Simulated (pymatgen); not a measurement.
# X-ray and neutron powder patterns of MgCu₂SiS₄

MgCu₂SiS₄ in the orthorhombic space group Pmn2₁; a = 7.563 Å, b = 6.448 Å and c = 6.179 Å. Both patterns were computed from this one structure by kinematic theory, for Cu Kα₁ radiation (1.5406 Å) and neutrons of 1.225 Å (nuclear scattering alone). The axis Q = 4π sin θ/λ doesn’t depend on the wavelength, so lines of the same planes stand at the same place.

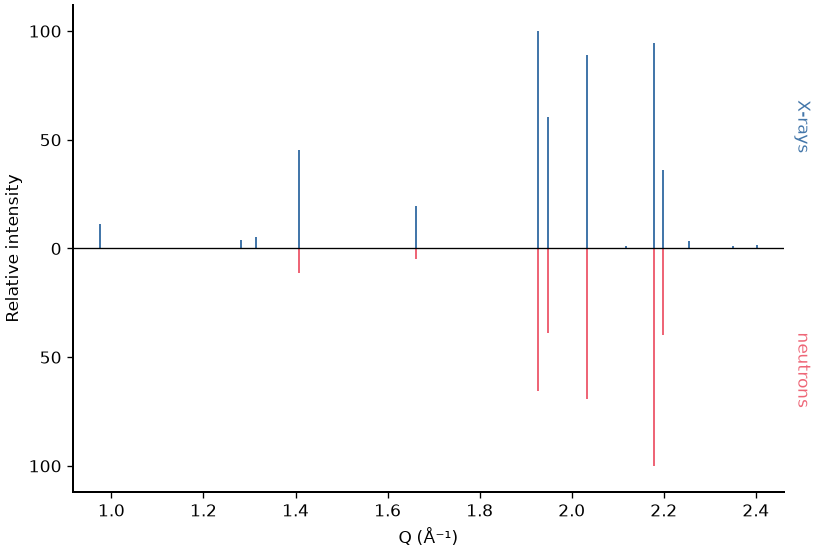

In the range that both cover, (210) (d = 3.262 Å) is the strongest line with X-rays and (211) (d = 2.885 Å) with neutrons. (210) goes from 100 % with X-rays to 65 % with neutrons. X-rays scatter from electrons, so Cu with 29 of them outweighs Mg with 12, and the atoms' scattering falls off towards high Q. Neutrons scatter from nuclei, without such a fall-off, and with scattering lengths that have nothing to do with the number of electrons: 7.7 fm for Cu, 2.8 fm for S, 4.1 fm for Si and 5.4 fm for Mg. The X-ray pattern was computed with B factors of 1.1 to 1.8 Å², the neutron pattern with the atoms at rest. Both patterns are scaled to their strongest line in the range shown; lines under about 2 % are missing.

What the underlying runs cost (pymatgen, MgCu2SiS4), all on 1 thread of Arm Neoverse N1, shared host:

| run | wall time |
| --- | --- |
| X-ray powder pattern | 3.2 s |
| neutron powder pattern | 3.2 s |
